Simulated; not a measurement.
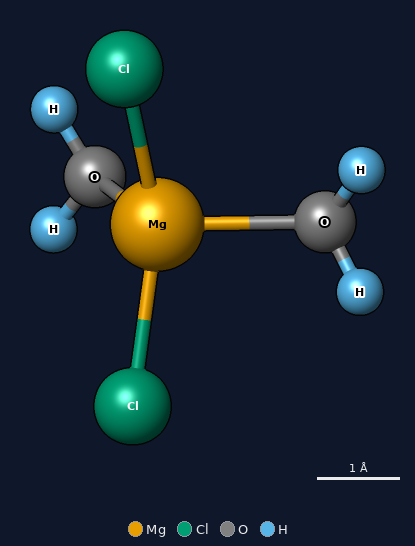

*The input geometry (ball-and-stick view, seen at a tilt). Sticks mark near contacts.*

Bond lengths as drawn: Cl–Mg 2.26 Å, H–O 0.97 Å and Mg–O 2.06 Å.

# MgH$_{4}$Cl$_{2}$O$_{2}$: single-point calculation

MgH$_{4}$Cl$_{2}$O$_{2}$ (MgCl2(H2O)2), computed with RKS PBE-D4/def2-SVP.

The geometry comes from this level: PBE0-D4/def2-SVP.

### Input
```yaml
crystal:
  periodic: [false, false, false]
  atoms:
    - {symbol: Mg, position_ang: [0.495835, -0.003490, 0.363140]}
    - {symbol: Cl, position_ang: [-0.233215, -0.035002, 2.500315]}
    - {symbol: Cl, position_ang: [2.274841, 0.018936, -1.030175]}
    - {symbol: O, position_ang: [-0.438042, 1.697603, -0.336152]}
    - {symbol: H, position_ang: [0.095503, 2.230607, -0.941098]}
    - {symbol: H, position_ang: [-0.841936, 2.290236, 0.310546]}
    - {symbol: O, position_ang: [-0.477099, -1.690266, -0.316089]}
    - {symbol: H, position_ang: [-0.881063, -2.239099, 0.369431]}
    - {symbol: H, position_ang: [0.005176, -2.269515, -0.919919]}
basis:
  gaussian: {orbitals: def2-SVP, initial_orbitals: start.molden}
hamiltonian: {xc: pbe, dispersion: d4}
scf: {omitted_lower_state_checks: [starts]}
output: {orbitals: {seedname: orbitals}}
```

Machine: 4 threads of Arm Neoverse V2, 23 GiB of memory available, shared host.

Run as:
```bash
dft run in.yaml --threads 4 --pin off --events-out ev --progress --plain --max-ram 3916MiB
```

### Output
```
Functional definition: PBE
  name "PBE"
  cite "Perdew, Burke & Ernzerhof, Phys. Rev. Lett. 77, 3865 (1996) doi:10.1103/PhysRevLett.77.3865"
  parent pbe
  parameter kappa = 0.804
  parameter beta = 0.06672455060314922
  exchange = pbe_x(kappa = kappa, mu = beta*pi^2/3)
  correlation = pbe_c(beta = beta)
these checks for a lower state are left out or cut short: starts
1087 factors; their error is unknown
mean field evaluation 1: about -34623.7483 eV, gradient 1.0e1 eV
mean field evaluation 2: about -34623.9855 eV, gradient 1.8e-1 eV
mean field evaluation 4: about -34623.9340 eV, gradient 2.3e-4 eV
mean field -34623.93401539 eV, -1272.4061061201 hartree, gradient 2.4e-5 eV, S^2 0.000000; 0 other end points of the search recorded, 0 dependent functions left out
reference -34623.93406848 eV, -1272.4061080711 hartree; 33, 33 occupied and 69, 69 virtual orbitals, 1087 factors
Total energy: -34624.10984890 eV, -1272.4125678826 hartree
Checks for a lower state left out: starts
```

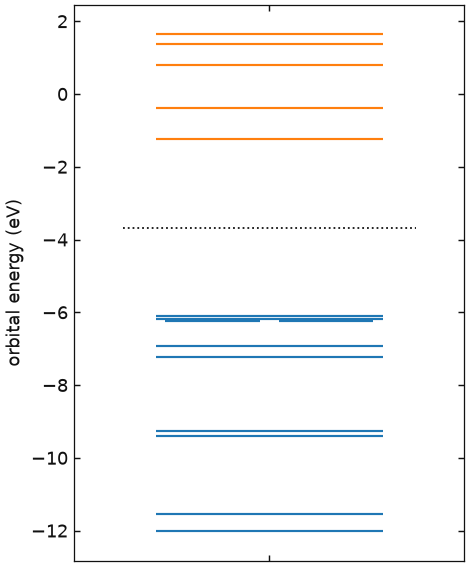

*Orbital energies near the frontier; the dotted line parts filled from empty levels, and levels within 0.02 eV of each other stand side by side.*

Highest filled −6.11 eV, lowest empty −1.23 eV, 4.88 eV apart.

### Key numbers

```tsv
quantity	value
outcome	converged
total energy	−34624.1098 eV
mean-field energy	−34623.9341 eV
dispersion energy	−0.1758 eV
SCF solution under orbital rotations	stable
HOMO	−6.11 eV
LUMO	−1.23 eV
wall time	0.85 s (CPU time 2.9 s)
peak memory	0.39 GiB
```
